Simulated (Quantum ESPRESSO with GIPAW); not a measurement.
# CdF2: from the crystal structure to its NMR spectrum

Wanted: NMR shieldings for each site of CdF2.

What was measured: 19F isotropic shift -190.7 ppm, in “NMR parameters in alkali, alkaline earth and rare earth fluorides from first principle calculations” (2011; arXiv:1105.1645), quoting earlier work. Shifts are on the scales named with the reference lines below.

Calculated with Quantum ESPRESSO with GIPAW 8.0dev (patched build); DFT, PBE, plane-wave PAW (pslibrary 1.0.0 recipes), scalar-relativistic, GIPAW; a patched development version of the program.

### Step 1. The structure

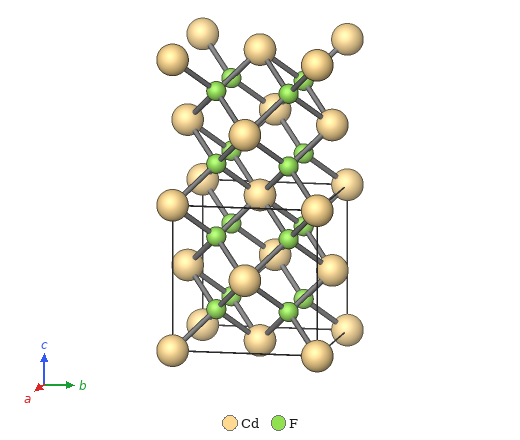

The cell as given, slightly off an axis (cadmium orange, fluorine green). 1×1×2 cells are drawn. This picture shows the conventional cell, with its axes. Some periodic images of atoms are drawn too.

The cell is an entry of the Crystallography Open Database.

### Step 2. Ground state

GIPAW is a response on top of the ground state, so the wavefunctions come first. Their errors pass straight into the induced current, hence the tight threshold. No empty states are asked for: the response is solved without them. The mesh has a spacing of 0.41 Å⁻¹ at most. The PAW files were made with ld1.x from the pslibrary 1.0.0 recipes, with GIPAW reconstruction switched on.

scf.in

```
&control
  calculation = 'scf'
  prefix = 'x'
  outdir = './tmp/'
  pseudo_dir = './'
/
&system
  ibrav = 0
  nat = 3
  ntyp = 2
  ecutwfc = 55
  ecutrho = 640
  nbnd = 13
/
&electrons
  conv_thr = 1.0d-10
  mixing_beta = 0.7
  electron_maxstep = 100
/
ATOMIC_SPECIES
  Cd 112.414 Cd.pbe-n-kjpaw_psl.1.0.0-gipaw.UPF
  F 18.998 F.pbe-n-kjpaw_psl.1.0.0-gipaw.UPF
CELL_PARAMETERS angstrom
  0.00000000 2.69400000 2.69400000
  2.69400000 0.00000000 2.69400000
  2.69400000 2.69400000 0.00000000
ATOMIC_POSITIONS crystal
  Cd 0.00000000 0.00000000 0.00000000
  F 0.75000000 0.75000000 0.75000000
  F 0.25000000 0.25000000 0.25000000
K_POINTS automatic
  5 5 5 0 0 0
```

The run is started by

```bash
$ mpirun -np 2 pw.x -nk 2 -in scf.in > scf.out
```

The log of the run:

```text
[...]
as large as its charge; the limit is 4.5
     Functions over the limit replaced by smooth ones with the moment of the charge, as mend_augmentation asks: 1
     This moves results (see INPUT_PW). Waves and levels in the save fit builds from 8.0dev_s219 on
     using ibrav=0 with symmetry is DISCOURAGED, use correct ibrav instead

     bravais-lattice index     =            0
     lattice parameter (alat)  =       7.1997  a.u.
     unit-cell volume          =     263.8878 (a.u.)^3
     number of atoms/cell      =            3
     number of atomic types    =            2
     number of electrons       =        26.00
     number of Kohn-Sham states=           13
     kinetic-energy cutoff     =      55.0000  Ry
     charge density cutoff     =     640.0000  Ry
     scf convergence threshold =      1.0E-10
     mixing beta               =       0.7000
     number of iterations used =            8  plain     mixing
     Exchange-correlation= SLA-PW-PBX-PBC
                           (   1   4   3   4   0   0   0)
[...]
Cd               12.00   112.41400     Cd( 1.00)
     F                 7.00    18.99800     F ( 1.00)

     48 Sym. Ops., with inversion, found
[...]
number of k points=    10
[...]
Dense  grid:    72017 G-vectors     FFT dimensions: (  60,  60,  60)

     Smooth grid:    14361 G-vectors     FFT dimensions: (  36,  36,  36)

     Initial potential from superposition of free atoms

     starting charge      25.9951, renormalised to      26.0000
     Starting wfcs are   17 randomized atomic wfcs

     Self-consistent Calculation

     iteration #  1     ecut=    55.00 Ry     beta= 0.70
     Davidson diagonalization with overlap
     ethr =  1.00E-02,  avg # of iterations =  1.3

     total energy              =    -500.54448215 Ry
     estimated scf accuracy    <       0.32203786 Ry

     iteration #  2     ecut=    55.00 Ry     beta= 0.70
     Davidson diagonalization with overlap
     ethr =  1.24E-03,  avg # of iterations =  3.3

     total energy              =    -500.65520091 Ry
     estimated scf accuracy    <       0.24494994 Ry

     iteration #  3     ecut=    55.00 Ry     beta= 0.70
     Davidson diagonalization with overlap
     ethr =  9.42E-04,  avg # of iterations =  2.2

     total energy              =    -500.69025952 Ry
     estimated scf accuracy    <       0.00853894 Ry

[...]
total energy              =    -500.70080115 Ry
[...]
iteration # 13     ecut=    55.00 Ry     beta= 0.70
     Davidson diagonalization with overlap
     ethr =  9.35E-13,  avg # of iterations =  6.1

     total energy              =    -500.70080115 Ry
     estimated scf accuracy    <          2.2E-10 Ry

     iteration # 14     ecut=    55.00 Ry     beta= 0.70
     Davidson diagonalization with overlap
     ethr =  8.65E-13,  avg # of iterations =  2.0

     End of self-consistent calculation
     [one-electron energies left out]

!    total energy              =    -500.70080115 Ry
     total all-electron energy =    -11589.075710 Ry
     estimated scf accuracy    <          7.7E-11 Ry

     The total energy is the sum of the following terms:
     one-electron contribution =     -56.74697164 Ry
     hartree contribution      =      52.19680695 Ry
     xc contribution           =     -42.22320925 Ry
     ewald contribution        =    -145.92453765 Ry
     one-center paw contrib.   =    -308.00288955 Ry

     convergence has been achieved in  14 iterations
[...]
JOB DONE.
```

Elapsed: 11 s, on 2 MPI ranks of Arm Neoverse V2, shared host; peak memory 0.39 GiB.

It converged in 14 cycles to an estimated accuracy of 8e-11 Ry, on 10 irreducible k-points.

### Step 3. GIPAW: job nmr

A uniform field breaks periodicity, so gipaw.x applies it as a wave of small q and takes the limit. It solves for the first-order states, builds the induced current and gets the field at each nucleus by Biot–Savart; the PAW spheres add what the smooth waves miss near the nuclei. pawproj makes the reconstruction use the PAW data sets' own projectors.

nmr.in

```
&inputgipaw
  job = 'nmr'
  prefix = 'x'
  tmp_dir = './tmp/'
  restart_mode = 'from_scratch'
  verbosity = 'low'
  q_gipaw = 0.01
  spline_ps = .true.
  conv_threshold = 1.0d-14
  use_nmr_macroscopic_shape = .true.
  pawproj(1) = .true.
  pawproj(2) = .true.
/
```

The run is started by

```bash
$ mpirun -np 2 gipaw.x -nk 2 -in nmr.in > nmr.out
```

The log of the run:

```text
[banner, memory and clock lines left out]
[a note of our patched build left out]

     Parallelizing q-star over 1 images

     IMPORTANT: XC functional enforced from input :
     Exchange-correlation= PBE
                           (   1   4   3   4   0   0   0)
     Any further DFT definition will be discarded
     Please, verify this is what you really want

     In Cd.pbe-n-kjpaw_psl.1.0.0-gipaw.UPF the largest augmentation function (projectors 1 and 4, L = 1) is 10.7 times
     as large as its charge; the limit is 4.5
     Functions over the limit replaced by smooth ones with the moment of the charge, as in the saved run: 1
[...]
alpha_pv=     41.4618 eV

     spline_ps is .false., expect some extrapolation errors

     q-space interpolation up to    66.00 Rydberg

     GIPAW job: nmr
     NMR macroscopic correction: yes
             0.6667          0.0000          0.0000
             0.0000          0.6667          0.0000
             0.0000          0.0000          0.6667
[...]
Computing the magnetic susceptibility     isolve=0    ethr=  0.1000E-13
     Starting from scratch
     k-point #    1 of     5      pool #  1    cpu time:       1.7
[...]
End of magnetic susceptibility calculation

     f-sum rule (1st term):
           -20.4084          0.0000          0.0000
             0.0000        -20.4084          0.0000
             0.0000          0.0000        -20.4084

     f-sum rule (2nd term):
            -0.7699         -0.0000         -0.0000
             0.0000         -0.7699          0.0000
            -0.0000          0.0000         -0.7699

     f-sum rule (should be   -21.1701):
           -21.1783          0.0000          0.0000
             0.0000        -21.1783          0.0000
             0.0000          0.0000        -21.1783

[... susceptibilities left out ...]
     Contributions to the NMR chemical shifts: -------------------------------

     Macroscopic shape contribution in ppm:                   11.26
            11.2628         -0.0000         -0.0000
            -0.0000         11.2628         -0.0000
            -0.0000         -0.0000         11.2628

     Core contribution in ppm:

     Atom  1  Cd  pos: (  0.000000  0.000000  0.000000)  core sigma:        4800.30
     Atom  2  F   pos: (  1.060660  1.060660  1.060660)  core sigma:         306.42
     Atom  3  F   pos: (  0.353553  0.353553  0.353553)  core sigma:         306.42

     Bare contribution in ppm:

     Atom  1  Cd  pos: (  0.000000  0.000000  0.000000)  bare sigma:          73.14
[...]
Atom  2  F   pos: (  1.060660  1.060660  1.060660)  bare sigma:          94.84
[...]
Atom  3  F   pos: (  0.353553  0.353553  0.353553)  bare sigma:          94.84
[...]
Diamagnetic contribution in ppm:

     Atom  1  Cd  pos: (  0.000000  0.000000  0.000000)  dia sigma:          91.39
[...]
Atom  2  F   pos: (  1.060660  1.060660  1.060660)  dia sigma:          42.75
[...]
Atom  3  F   pos: (  0.353553  0.353553  0.353553)  dia sigma:          42.75
[...]
Paramagnetic contribution in ppm:

     Atom  1  Cd  pos: (  0.000000  0.000000  0.000000)  para sigma:        1614.39
[...]
Atom  2  F   pos: (  1.060660  1.060660  1.060660)  para sigma:         237.28
[...]
Atom  3  F   pos: (  0.353553  0.353553  0.353553)  para sigma:         237.28
[...]
Paramagnetic US occ-occ contribution in ppm:

     Atom  1  Cd  pos: (  0.000000  0.000000  0.000000)  para_oo sigma:          -9.15
[...]
Atom  2  F   pos: (  1.060660  1.060660  1.060660)  para_oo sigma:          -5.56
[...]
Atom  3  F   pos: (  0.353553  0.353553  0.353553)  para_oo sigma:          -5.56
[...]
Paramagnetic US L_R Q_R contribution in ppm:

     Atom  1  Cd  pos: (  0.000000  0.000000  0.000000)  para_lq sigma:       -2592.28
[...]
Atom  2  F   pos: (  1.060660  1.060660  1.060660)  para_lq sigma:        -343.62
[...]
Atom  3  F   pos: (  0.353553  0.353553  0.353553)  para_lq sigma:        -343.62
[...]
Total NMR chemical shifts in ppm: ---------------------------------------
     (adopting the Simpson convention for anisotropy and asymmetry)-----------

     Atom  1  Cd  pos: (  0.000000  0.000000  0.000000)  Total sigma:        3989.06
          3989.0572         -0.0000          0.0000
            -0.0000       3989.0572         -0.0000
             0.0000         -0.0000       3989.0572

     Cd      1    anisotropy:      0.00    eta:    0.0000
[...]
Atom  2  F   pos: (  1.060660  1.060660  1.060660)  Total sigma:         343.36
           343.3612         -0.0000          0.0000
            -0.0000        343.3612          0.0000
             0.0000         -0.0000        343.3612

     F       2    anisotropy:      0.00    eta:    0.0000
[...]
Atom  3  F   pos: (  0.353553  0.353553  0.353553)  Total sigma:         343.36
[... its tensor is left out ...]
```

It took 52 s on 2 MPI ranks; peak memory 0.34 GiB.

The f-sum rule is met to 0.0082 of 21.2 (0.04 %). Converged shieldings require that this miss be small, but a small miss does not prove them. This build smooths some augmentation functions of the files as it reads them, which, it says, moves results; by how much was not measured here.

From the symmetric part of each tensor, with principal values σ11 ≤ σ22 ≤ σ33: σ_iso is their mean, the span is σ33 − σ11 and the skew 3(σ_iso − σ22)/span. (gipaw.x prints an anisotropy in another convention.)

```
site  atom no.  atoms in cell  σ_iso (ppm)  span (ppm)  skew
  Cd         1              1         3978           0     -
   F         2              2        332.1         0.0     -
```

The printed totals hold a macroscopic shape term of 11.3 ppm, which is taken off the shieldings here and below (some reference lines add a sphere's term back, as they say). It is the term of a spherical sample, from the valence susceptibility, a rough estimate, since the susceptibility converges slowly and lacks part of the PAW terms. Differences within the crystal don't depend on it, but shieldings of different compounds can't be compared to better than a few ppm without it.

Cd and F sit on cubic site symmetry, where the tensor must be isotropic.

### Step 4. NMR parameters by site

A shielding is counted from the bare nucleus and a shift from a reference compound, with the opposite sign. A fitted line does better than one reference, as its slope takes up part of the functional's error.

Shifts follow from reference lines fitted to measured solids with this functional and these files. 19F: δ = (115.6 − σ) / 1.183, zero at CFCl3, fitted to 6 measured values, from BaF2, KF, LiF, MgF2, NaF and ZnF2, with a scatter of 6.8 ppm r.m.s. (this compound left out) (CaF2 fall off this line, as semilocal functionals put their cations' empty d or f shells too low, and are left out), on σ without the shape term. Kinds of site that fitted badly were split off after the misses were seen, so the scatter is that of the points kept.

Covalently bonded atoms count as neighbours within 1.18 times the sum of their radii. Otherwise a cation's neighbours lie within 1.2 times its shortest bond (1.3 for large cations, each anion's radius taken off where they differ), and an anion's are the cations that count it.

```
site  atom no.  atoms in cell  surroundings  bonds (Å)  δ_iso (ppm)
  Cd         1              1          CdF8      2.333            -
   F         2              2  bound to Cd4      2.333       -183.0
```

Simulated spectrum, 19F MAS at 25 kHz, 7.05 T (282.5 MHz), lines broadened by 2 ppm; rigid lattice, with dipolar and J couplings left out: a single narrow line at -183.0 ppm.

### Step 5. What the settings change

Each row names what was changed: another mesh tests the sampling of the zone; GIPAW's default projectors test the reconstruction.

Changes of σ_iso (ppm) against the run above (PBE, cutoffs 55 and 640 Ry, mesh 5×5×5, 2.1 min). Times are CPU times of pw.x and gipaw.x together, on 2 MPI ranks of Arm Neoverse V2, shared host; on a shared host they are rough. A run is marked as doubtful where the f-sum miss passes 0.015 electrons, or that much for each three atoms in larger cells (with Tl, Pb, Hg, Bi or Sn a third of that, or a mesh spacing over 0.26 Å⁻¹), or where the susceptibility is unphysically large.

```
                   run  CPU time  f-sum miss     Cd      F
   mesh 3×3×3 (marked)      64 s       0.071  -25.7  -84.3
GIPAW's own projectors   2.1 min      0.0082  -58.6   -0.4
```

The largest move is -84.3 ppm, on F, from mesh 3×3×3.

### Step 6. Calculated and measured

```
                 quantity  site  measured  calculated  difference
19F isotropic shift (ppm)     F    -190.7      -183.0        +7.7
```

### Step 7. What came out

- 19F shift: -183.0 ppm
- 113Cd shielding without shape term: 3978 ppm

**Reading.** 19F has one site (bound to Cd4), with isotropic shift -183.0 ppm. Verdict on the shifts: 19F good, missed by 7.7 ppm at most, 1.1 times the scatter of its line. A finer mesh and a higher cutoff were not carried through on these files. The scalar-relativistic files are used with non-relativistic response operators, which weighs most on the heavy atoms' own shieldings. This build of gipaw.x prints that it is not audited and that its numbers are no references by themselves. It also reports spline_ps as false although the input sets it; why was not traced. 2 further runs of this session failed or came with warnings and are not shown (1 crashed and 1 ended with a warning from the program).

[Banner, clock, file and message-heading lines were taken out of the pw.x and gipaw.x logs.]

[Logs are printed without paths, hosts, clocks, repeated set-up lines and the standing remarks that a program may print on its own settings, such as how far it seeks lower states.]

[Hosts, paths, dates, database ids (printed as entryN), source tags and the programs' standing remarks are cut or masked in the printed files.]

[Where no reference line passes its bar on scatter, no shift is given, so a measured shift of this compound may stand uncompared.]
